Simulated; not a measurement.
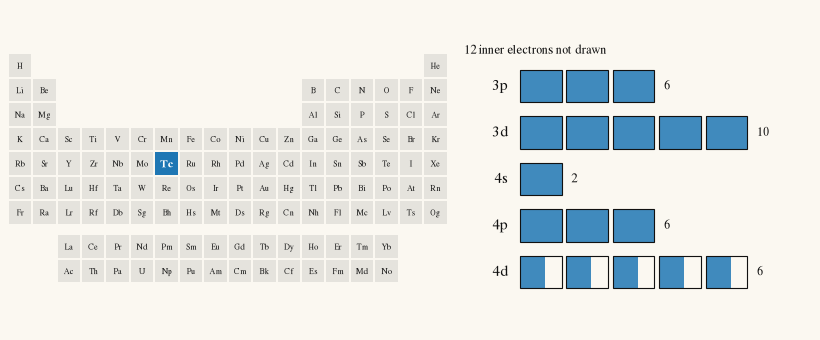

*Left, the place of technetium in the periodic table; right, the outer shells as the input fills them: a box for each of the 2l + 1 orbitals, shaded by the share of the shell that is filled, with the electron count at the right.*

# Atomic calculation for Tc⁺

- system: Tc⁺ (Z = 43, 42 electrons) in the configuration [Kr] 4d6 (high spin).
- method: scalar-relativistic Kohn-Sham, PBE, spin-polarised, spherical densities, finite nucleus (the in-house radial solver)

### Input file
```
Z 43
configuration [Kr] 4d6
relativity scalar-relativistic
functional pbe,pbe
spin polarised
nucleus finite rms 4.4112 fm
c 137.035999084
```

Energies in input and log are in hartree, lengths in bohr (the nuclear radius in fm).

Hardware: 1 CPU thread, shared host.

### The program's output
```
1s      1   1.0000        -767.01675606
2s      1   1.0000        -109.54283991
2p      1   3.0000         -98.05271310
3s      1   1.0000         -19.18748226
3p      1   3.0000         -15.41609097
3d      1   5.0000          -9.31392278
4s      1   1.0000          -2.87447022
4p      1   3.0000          -1.85482549
4d      1   5.0000          -0.45755276
1s      2   1.0000        -767.01719320
2s      2   1.0000        -109.52599154
2p      2   3.0000         -98.04018675
3s      2   1.0000         -19.17896037
3p      2   3.0000         -15.40640071
3d      2   5.0000          -9.29856290
4s      2   1.0000          -2.78850461
4p      2   3.0000          -1.76082555
4d      2   1.0000          -0.36138903
Etot -4285.396858654434
Ekin 4424.845818091102
Encl -10321.83259650207
Eh 1739.9231007679
Exc -128.33318101136592
err 1.5534618109795954e-09
it 15
```

### Orbitals

| orbital | occupation | energy (eV) | ⟨r⟩ (bohr) | outer maximum (bohr) |
| --- | --- | --- | --- | --- |
| 1s down | 1 | −20871.6 | 0.03428 | 0.0223 |
| 1s up | 1 | −20871.6 | 0.03428 | 0.0223 |
| 2s up | 1 | −2980.8 | 0.1496 | 0.126 |
| 2s down | 1 | −2980.4 | 0.1496 | 0.126 |
| 2p up | 3 | −2668.2 | 0.1304 | 0.101 |
| 2p down | 3 | −2667.8 | 0.1304 | 0.101 |
| 3s up | 1 | −522.118 | 0.4154 | 0.372 |
| 3s down | 1 | −521.886 | 0.4154 | 0.372 |
| 3p up | 3 | −419.493 | 0.4164 | 0.366 |
| 3p down | 3 | −419.230 | 0.4163 | 0.366 |
| 3d up | 5 | −253.445 | 0.3991 | 0.311 |
| 3d down | 5 | −253.027 | 0.3990 | 0.312 |
| 4s up | 1 | −78.218 | 1.065 | 0.952 |
| 4s down | 1 | −75.879 | 1.059 | 0.948 |
| 4p up | 3 | −50.472 | 1.184 | 1.03 |
| 4p down | 3 | −47.915 | 1.178 | 1.02 |
| 4d up | 5 | −12.451 | 1.734 | 1.29 |
| 4d down | 1 | −9.834 | 1.802 | 1.29 |

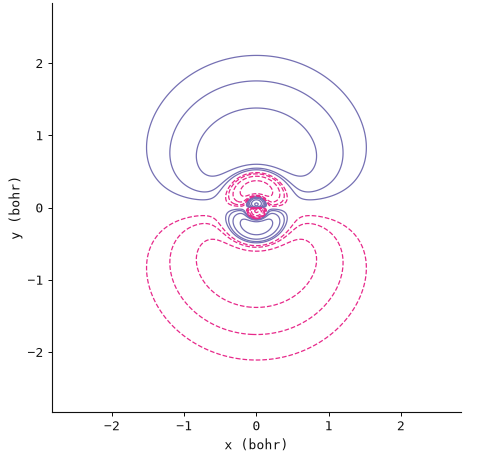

*One occupied orbital of down spin is shown. In the xy plane through the nucleus, contours of ψ are drawn, solid for positive and dashed for negative values, each about twice the one before. The radial function comes from the spherical calculation and is multiplied by a real spherical harmonic; the overall sign is chosen so that the largest lobe of P(r) is positive; at the scalar-relativistic level it is the large component.*

It is 4p(y) of down spin. It has the nodal plane xz and 2 radial nodes, at r = 0.155 and 0.505 bohr. The outermost maximum of P² lies at 1.02 bohr, ⟨r⟩ = 1.18 bohr, 90 % of the charge lies within 1.75 bohr, and the eigenvalue is −47.9 eV, with 3 electrons in the shell for this spin.

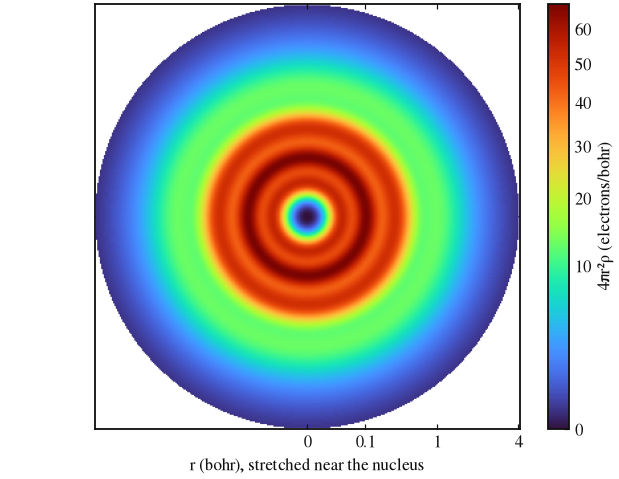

*The radial density 4πr²ρ as a disc about the nucleus, with the radius drawn as r to the power 0.35.*

There are 4 maxima, at r = 0.0241, 0.107, 0.329 and 0.985 bohr, parted by minima at 0.0482, 0.212 and 0.793 bohr, inside which lie 2.0, 11.1 and 29.2 electrons. The outermost maximum rises little above the minimum before it.

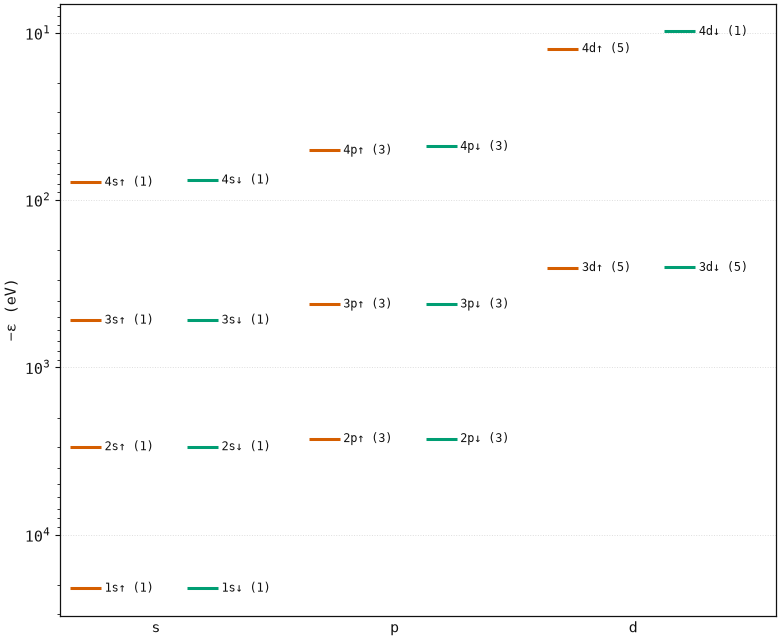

*All occupied levels, on a logarithmic scale of binding energy, are drawn (occupations in brackets, up spins at the left of each column and down spins at the right).*

The highest occupied level is 4d down at −9.83 eV. The highest 6 occupied levels, from the top down, are 4d down (−9.83 eV), 4d up (−12.5 eV), 4p down (−47.9 eV), 4p up (−50.5 eV), 4s down (−75.9 eV), 4s up (−78.2 eV). The largest exchange splitting (down less up) among the shells drawn in both spins is that of 4d, 2.62 eV.

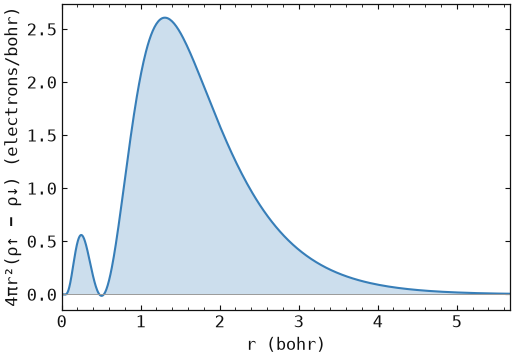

*The radial spin density.*

The curve integrates to 4 unpaired electrons, held by 4d (+4). Its largest value, 2.61 electrons/bohr, lies near r = 1.3 bohr. Regions of the opposite sign are negligible.

### Results in brief

| quantity | value |
| --- | --- |
| outcome | converged |
| total energy | −4285.3969 hartree |
| kinetic energy | 4424.8458 hartree |
| electron–nucleus energy | −10321.8326 hartree |
| Hartree energy | 1739.9231 hartree |
| exchange–correlation energy | −128.333181 hartree |
| radius at density 0.001 e/bohr³ | 3.89 bohr |
| SCF iterations | 15 |

The run behind this took 0.18 s of wall time on one thread (processor not recorded).
